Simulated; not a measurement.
# AlH3 (R-3c): Mn_Al, q = +1, part 2 of 2

One charge state (+1) of a substitutional impurity in AlH3 (R-3c), run in a cell of 64 host atoms with 1 Al taken out and 1 Mn put in.

Plane-wave PAW DFT, LDA; relaxation and single points of a defect supercell at fixed charge in a uniform background.

So far: The structure; Relaxing the atoms, LDA.

In doubt: warnings of the run leave room for a lower electronic state (step 2), so energies may not be the lowest and differences between runs may mislead.

## (2) Relaxing the atoms, LDA (continued)

Level of this step: plane-wave PAW DFT, LDA; relaxation of all atoms of a defect supercell at fixed charge in a uniform background.

Step by step:

```csv
step,energy less that of the first step (eV),largest force component (eV/Å)
1,0.0000,1.2044
2,-0.7935,0.4449
3,-0.8363,0.1981
4,-0.9366,0.1778
5,-0.9720,0.1890
6,-1.0440,0.4079
7,-1.1405,0.4590
8,-1.3634,0.7381
9,-1.7220,0.6976
10,-2.0168,0.3160
11,-2.1720,0.5699
12,-2.1673,0.3840
13,-2.2544,0.0631
14,-2.2638,0.0490
15,-2.2665,0.0274
16,-2.2629,0.0632
17,-2.2678,0.0119
```

Relaxation steps 12, 16 were tried and not accepted.

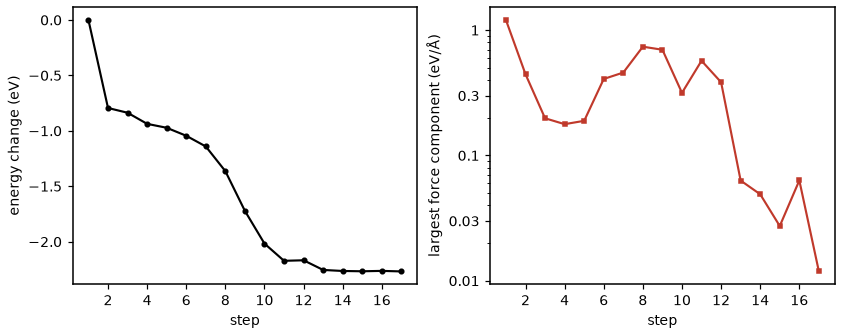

Energy and largest force along the relaxation.

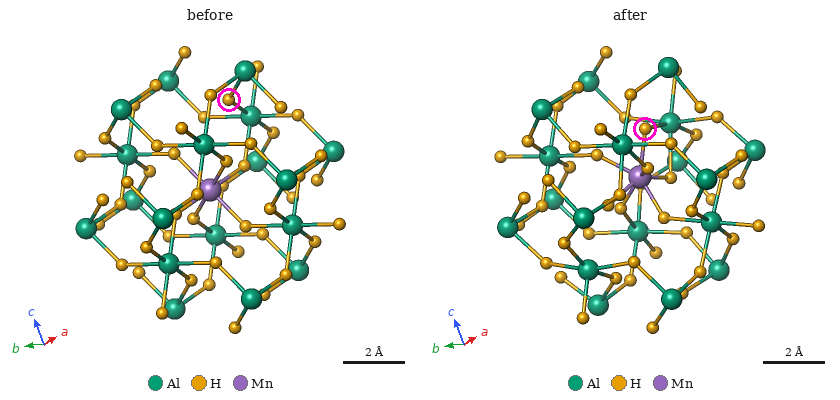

Before and after: the atoms that start within 5 Å of the centre. H48, which moves most, is ringed if it is among them.

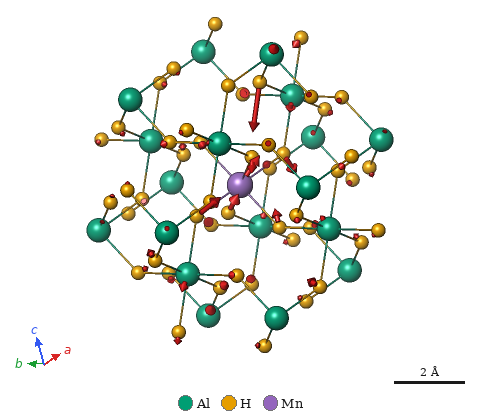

Displacements in the relaxation from the typed sites near the centre, exaggerated, the mean shift taken out; the longest in the cell stands for 0.96 Å.

The atoms that moved most (Å, from the sites as typed, ahead of the random displacement, the mean shift of all atoms taken out):

```csv
atom,dx,dy,dz,length
H48,-0.420,0.778,-0.375,0.960
H23,0.493,-0.014,0.393,0.631
Mn58,0.420,-0.297,0.156,0.537
H43,0.081,0.490,0.053,0.500
H56,0.283,-0.339,-0.105,0.454
H38,0.015,-0.228,0.218,0.316
Al34,0.091,-0.201,-0.207,0.303
H35,-0.162,-0.077,0.214,0.279
```

The largest force component ends at 0.0119 eV/Å, within the tolerance of 0.02 eV/Å. The energy fell by 2.27 eV, counted from the randomly displaced start.

Neighbours of Mn58 at the end:

```csv
atom,distance (Å)
H23,1.560
H13,1.567
H43,1.573
H28,1.593
H38,1.601
H48,1.603
H56,1.613
Al41,2.561
```

## (3) Levels and charges at this geometry

This run also reports how far each state near the gap is spread, and the spin density at the nuclei.

qp1_M1.point/input.yaml reads:

```yaml
crystal:
  checkpoint: "../qp1_M1.relax_smeared.run"
  host: checkpoint
total_charge: 1
basis:
  ecutwfc: 420
  xc_grid: 2
hamiltonian:
  xc: lda
kpoints:
  mp_grid: { grid: [1, 1, 1] }
magnetization:
  spin_polarized: true
  initial_magnetization: 1
  spin_locking: { lock_magnetization: hard }
scf:
  occupations: { method: fermi_dirac, width: 0.01 }
  max_iter: 60
output:
  forces: true
  eigenvalues: true
  charged_corrections:
    epsilon: [5.15, 5.15, 5.35]
    static_epsilon: [11.67, 11.67, 14.54]
    defect_position: [0.5, 0.5, 0.5]
  eigenstates: { localisation: true }
  populations: true
  efg: {}
  band_densities: [{ bands: [v1, v1] }, { bands: [c1, c1] }]
  write_density: true
  write_potential: true
  volumetric_format: npy
  elf: true
checkpoint:
  write: "../qp1_M1.point.run"
  compress: false
  write_wavefunctions: false
  write_every: 100000
```

Command:

```console
$ dft run input.yaml --threads 2 --pin off --max-ram 3768MiB --backend cpu --events-out ev --progress --plain --runs-dir out
```

Numbers of over 12 decimals in the logs are rounded to 6 here.

Output:

```text
[...]
crystal.checkpoint: the structure is that of <dir>, a `relax` run, at its step 17: its result, under lda at a charge of 1 e; 64 atoms read, 1 with a starting moment; no density is read with it (checkpoint.read); crystal.structure_sha256 for this input is
[...]
Crystal: 64 atoms, lattice volume = 497.759 Å³
Basis set: ecut = 420 eV, 9777 PW (Γ), exchange–correlation on 128×128×128 points (8 copies of the dense FFT grid, shifted against one another)
Bands: 118, of which v1, the nominal top of the filled ones, is band 54 counted from 1 (53 counted from 0)
Symmetry: 1 space group operations
[...]
k-points: 1
[...]
Starting moments: Σ|m| = 1 μB on 1 of 64 sites
[...]
SCF iter   1: F=—  HF=-12296.332955 eV  |F-HF|=—  |Δ(HF+E_count)|=         —  Δρ=4.49e-2 (↑4.45e-2 ↓4.49e-2)  dr2=3.02e1  dr2_m=2.42e-1  M=1.000 μB ∫|m|=1.215 μB  β_m=0.30  ethr=3.10e-3  ⟨swp⟩=6.0  Hψ=1122  notcnv=0  defer=60
[...]
SCF iter  11: F=-12286.174531 eV  HF=-12286.174531 eV  |F-HF|=1.05e-9  |Δ(HF+E_count)|=  1.24e-10  Δρ=2.38e-7 (↑1.76e-7 ↓2.38e-7)  dr2=1.18e-9  dr2_m=8.55e-12  M=1.000 μB ∫|m|=1.329 μB  ethr=6.49e-12  ⟨swp⟩=14.0  Hψ=2149  notcnv=0
SCF 1 converged in 11 iterations: F = -12286.174531 eV  dr2 = 1.18e-9
[...]
SCF converged after 11 iterations
[...]
Magnetization: 1.0000 μB (54.0000 up, 53.0000 down)
Absolute magnetization: 1.3308 μB (∫|ρ↑−ρ↓|, with the PAW one-centre terms)
[...]
Per-site moments (μB) at R_I (Å): [(-0.000386888, 0.711120), (-6.893117835133195e-5, 0.700234), (0.000233231, 0.713270), [... 61 left out ...]
Free energy (F): -12286.174531 eV
[...]
Internal energy: -12286.174531 eV  (E = F + TS)
E sigma→0 (E₀):  -12286.174531 eV
Fermi energy:    3.363022 (↑ 3.496002, ↓ 3.363022) eV
[...]
--- Forces (eV/Å), atoms counted from 1 ---
  atom   1  Al    -0.00077606    -0.00190073    -0.00121876
  atom   2  Al    -0.00078915    -0.00882871    -0.00280978
  [... 10 atoms left out ...]
  atom  13  H      0.00110644    -0.00319540     0.00342469
  [... 7 atoms left out ...]
  atom  21  H      0.00141476    -0.00104469    -0.00001588
  [... 1 atom left out ...]
  atom  23  H     -0.00090108    -0.00106482     0.00264498
  [... 4 atoms left out ...]
  atom  28  H      0.00535363    -0.00312615    -0.00290866
  [... 9 atoms left out ...]
  atom  38  H      0.00423763     0.00394393    -0.00461710
  [... 2 atoms left out ...]
  atom  41  Al     0.00570746     0.00198680    -0.00264350
  [... 1 atom left out ...]
  atom  43  H      0.00135226    -0.00444915     0.00006461
  [... 4 atoms left out ...]
  atom  48  H     -0.00403095    -0.00040088     0.00087517
  [... 7 atoms left out ...]
  atom  56  H     -0.00221424    -0.00564065    -0.00268167
  [... 1 atom left out ...]
  atom  58  Mn    -0.00144083     0.01189109     0.00403098
  [... 6 atoms left out ...]
  max |Σ_I F_I| component: 8.45e-6 eV/Å
--- PAW observables at the nuclei: V_zz in 10²¹ V/m², potentials from the cell's mean, atoms counted from 1 ---
  [... 24 lines on atoms farther from the defect left out ...]
  atom  13  H  V_zz =    +1.552020   η = 0.1844   by run symmetry: allowed
            electrostatic potential = -38.349901 V   contact ρ = 2.843838 e/Å³   contact ρ_s (e/Å³): all electrons -0.044054, valence -0.044165
  [... 14 lines on atoms farther from the defect left out ...]
  atom  21  H  V_zz =    +1.199401   η = 0.3514   by run symmetry: allowed
[...]
atom  23  H  V_zz =    +1.180576   η = 0.0097   by run symmetry: allowed
[...]
atom  28  H  V_zz =    +1.398040   η = 0.1487   by run symmetry: allowed
[...]
atom  38  H  V_zz =    +1.217576   η = 0.3756   by run symmetry: allowed
[...]
atom  41  Al V_zz =    -1.750503   η = 0.7623   by run symmetry: allowed
[...]
atom  43  H  V_zz =    +0.857332   η = 0.5083   by run symmetry: allowed
[...]
atom  48  H  V_zz =    +0.881550   η = 0.5408   by run symmetry: allowed
[...]
atom  56  H  V_zz =    +1.218078   η = 0.1857   by run symmetry: allowed
[...]
atom  58  Mn V_zz =    +8.891042   η = 0.3081   by run symmetry: allowed
[...]
F Makov-Payne    = n/a  (the rows are of the electrons' constant alone; dft place-levels tells what screens the charge)
[...]
--- Band table (eV) ---
[...]
--- Löwdin populations: 64 sites ---
  site symbol       q [e]    m [muB]
     0     Al      2.3223    -0.0016
     1     Al      2.3218     0.0006
  [... 10 atoms left out ...]
    12      H      1.1329    -0.0084
  [... 7 atoms left out ...]
    20      H      1.1647    -0.0006
  [... 1 atom left out ...]
    22      H      1.0918    -0.0217
  [... 4 atoms left out ...]
    27      H      1.1337     0.0004
  [... 9 atoms left out ...]
    37      H      1.1290    -0.0077
  [... 2 atoms left out ...]
    40     Al      2.4383    -0.0089
  [... 1 atom left out ...]
    42      H      1.0795    -0.0087
  [... 4 atoms left out ...]
    47      H      1.0866    -0.0160
  [... 7 atoms left out ...]
    55      H      1.1172    -0.0104
  [... 1 atom left out ...]
    57     Mn     14.5444     1.0354
  [... 6 atoms left out ...]
  spilling = 0.008734 (of n_electrons = 107.000000)
--- Band densities, each state counted as filled ---
  window                                       electrons  max residual (eV)  cut levels
  bands: [v1, v1]                    1.000000 + 1.000000             1.1e-5           0
  bands: [c1, c1]                    1.000000 + 1.000000             5.3e-6           0
```

Elapsed: 17 s, on 2 threads of Arm Neoverse V2, shared host; peak memory 0.75 GiB.

In the SCF lines HF is the Harris–Foulkes energy and dr2 the Hartree energy of the density residual, in eV; the loop may stop once dr2 is under the threshold and the program's other checks hold. Hψ counts applications of the Hamiltonian.

States next to the filling edge at the first k-point, on the run's own zero (eigenstates.tsv). The participation number counts the atoms that a state is spread over, of 64; bands count from 0.

```csv
spin,band,energy (eV),occupation,participation,largest share on,share
down,47,1.042,1.00,26.5,H60,0.09
down,48,1.340,1.00,27.4,H53,0.08
down,49,1.431,1.00,31.4,H44,0.09
down,50,1.496,1.00,27.8,H7,0.08
down,51,1.551,1.00,28.8,H36,0.07
down,52,3.065,1.00,2.9,Mn58,0.58
down,53,3.661,0.00,2.8,Mn58,0.59
down,54,4.445,0.00,39.9,Mn58,0.08
down,55,4.825,0.00,13.5,Mn58,0.23
down,56,5.156,0.00,12.7,Mn58,0.25
down,57,5.402,0.00,16.0,Mn58,0.21
up,48,1.287,1.00,25.5,H53,0.09
up,49,1.388,1.00,29.0,H44,0.09
up,50,1.481,1.00,27.0,H7,0.09
up,51,1.531,1.00,30.3,H36,0.06
up,52,2.540,1.00,3.2,Mn58,0.55
up,53,2.607,1.00,2.7,Mn58,0.60
up,54,4.385,0.00,41.4,Mn58,0.07
up,55,4.640,0.00,13.8,Mn58,0.23
up,56,4.936,0.00,9.2,Mn58,0.30
up,57,5.201,0.00,11.3,Mn58,0.26
up,58,5.435,0.00,48.0,Al34,0.05
```

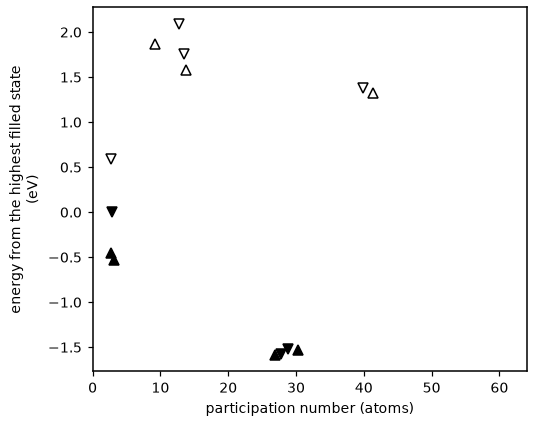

States next to the filling edge at the first k-point: energy against spread. Filled marks are occupied, open marks empty; triangles up and down are the spins.

Under LDA at the zone centre alone, the highest filled state is spin down, spread over 3 of 64 atoms, and the lowest empty one, 0.60 eV above it, is spin down, spread over 3 of 64 atoms.

Löwdin populations of the atoms near the centre, and their excess over far atoms of the same element, which can also hold differences between inequivalent host sites (the log counts sites from 0):

```csv
atom,distance from the centre (Å),electrons,excess
Mn58,0.54,14.544,-
H23,1.08,1.092,-0.101
H56,1.31,1.117,-0.075
H38,1.45,1.129,-0.064
H28,1.62,1.134,-0.059
H13,1.72,1.133,-0.060
H43,1.87,1.079,-0.113
H48,2.09,1.087,-0.106
```

The largest moments in the atoms' spheres: Mn58 0.70, H39 0.02, H23 -0.01, H56 -0.01, H48 -0.01, H61 0.01 μB.

Isotropic hyperfine couplings from the contact spin densities (Fermi contact term with core polarisation, no dipolar part), the largest:

```csv
atom,isotope,distance from the centre (Å),contact spin density (e/Å³),A (MHz)
Mn58,55Mn,0.54,-0.487,-79.8
Al41,27Al,3.04,-0.259,-44.7
H23,1H,1.08,-0.0656,-43.5
H39,1H,3.17,0.0644,42.7
H48,1H,2.09,-0.0521,-34.5
Al42,27Al,4.61,-0.187,-32.3
H43,1H,1.87,-0.0476,-31.5
H56,1H,1.31,-0.0460,-30.5
H13,1H,1.72,-0.0441,-29.2
H28,1H,1.62,-0.0340,-22.5
```

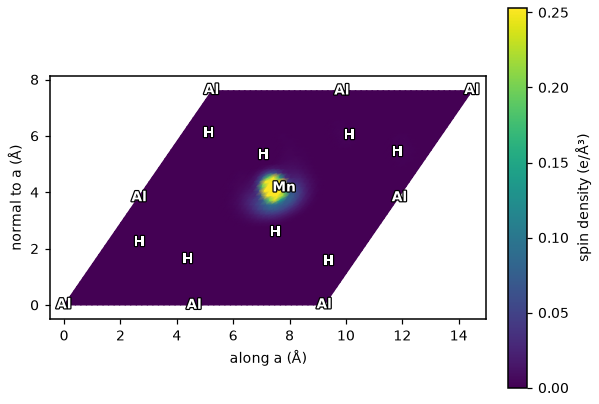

Spin density in the ac plane at fractional y = 0.500, through the centre, with atoms of H and Al and Mn within 0.45 Å of it.

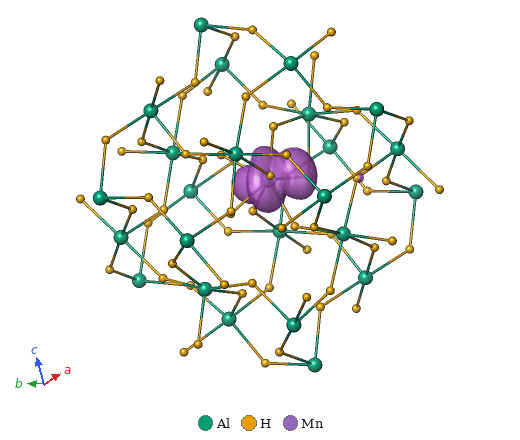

Surface of spin density = 0.036 e/Å³, which holds about 70 % of the integral of its size. Atoms within 5.5 Å of the centre are drawn.

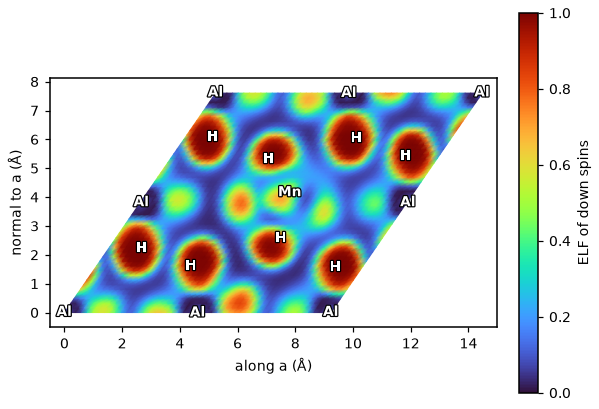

ELF of down spins in the ac plane at fractional y = 0.500, through the centre, with atoms of H and Al and Mn within 0.45 Å of it. It is the smooth field of the valence electrons, not physical close to the nuclei.

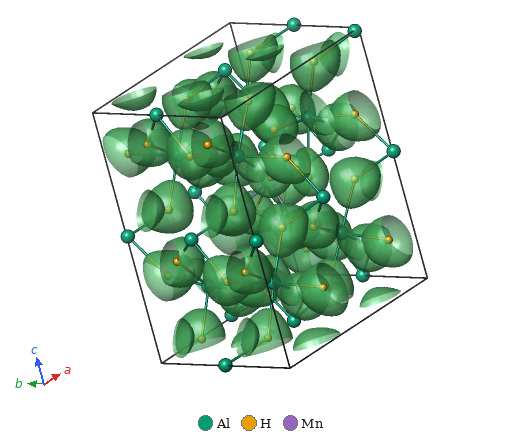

Surface of ELF of down spins = 0.85.

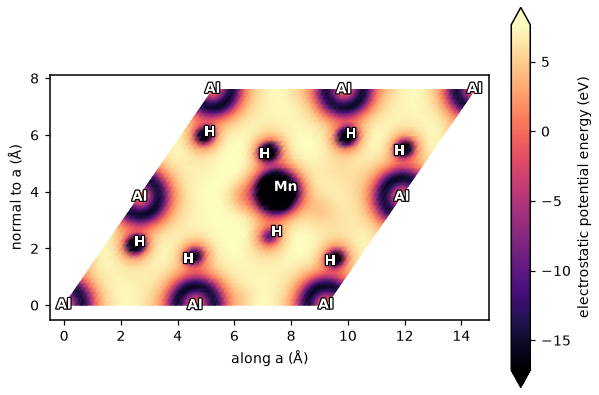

Electrostatic potential energy in the ac plane at fractional y = 0.500, through the centre, with atoms of H and Al and Mn within 0.45 Å of it. With pseudopotentials it is smooth inside the atoms' cores, unlike the true potential.

From the caveats of place-levels on the LDA run of this state at the zone centre alone, each cut to its opening words:

- charge +1 (1 μB): how wide its charge is, is not read beside other atoms or cores, and a band state would take no correction
- charge +1 (1 μB): its only k-point is the zone centre, where a defect's energies can be off by tenths of an eV or more
- charge +1 (1 μB): its alignment with the host at atomic sites is doubtful: the mean over the far sites moves by -0.1205 eV from their farther parts to their nearer, more than [...]
- charge +1 (1 μB): flagged: stability check not made

## (4) Summary of results

| Quantity | Value |
| --- | --- |
| charge | +1 |
| total moment | 1.00 μB, locked in the input |
| energy gained in the first finished relaxation of this state as set up | 2.27 eV, from the randomly displaced start |
| largest displacement from the ideal sites | 0.96 Å |
| neighbours of Mn58 | H 1.56, H 1.57, H 1.57, H 1.59, H 1.60, H 1.60, H 1.61 Å |
| correction by place-levels, image charge and alignment (LDA) | 0.36 eV |
| move of Mn58 off its site | 0.54 Å |
| highest filled state at the first k-point | spin down, spread over 3 of 64 atoms |
| lowest empty state at the first k-point | 0.60 eV above it, spin down, spread over 3 of 64 atoms |
| largest moment in an atom's sphere | 0.70 μB on Mn58 |
| largest contact hyperfine coupling | -80 MHz (55Mn, Mn58) |

What this shows: At charge +1 the cell relaxes by 2.27 eV from its start (a figure that depends in part on that start) in its first finished relaxation; after the last one (LDA) atoms stand up to 0.96 Å from the ideal sites; at the first k-point the highest filled state is spread over 3 of 64 atoms and the lowest empty one lies 0.60 eV above it. place-levels (LDA) holds charge +1 at 1 μB (lowest) and 3 μB (0.38 eV over the lowest), and puts (+1/0) at 1.36 eV above the valence top, with a gap of 2.26 eV. The energy fell by 2.268 eV from the randomly displaced start; against the sites as typed, H48 ends farthest off, by 0.96 Å, once the mean shift is taken out. Fixed occupations did not converge here, and a width of 0.01 eV did. Limits: sampling at the zone centre alone can move energies of charged and open-shell states by tenths of an eV or more in cells of this size; the images are only 8.6 Å apart; LDA makes the gap too small and tends to spread out bound carriers.

[Logs are printed without paths, hosts, clocks, repeated set-up lines and the standing remarks that a program may print on its own settings, such as how far it seeks lower states.]

[Hosts, paths, dates, database ids (printed as entryN), source tags and the programs' standing remarks are cut or masked in the printed files.]

[A defect's name tells the site on which it was built; relaxed atoms can leave that site.]

[For some hosts the program warned that the k-mesh of the response run may be too coarse for force constants and the static dielectric constant; such warnings are not shown here.]
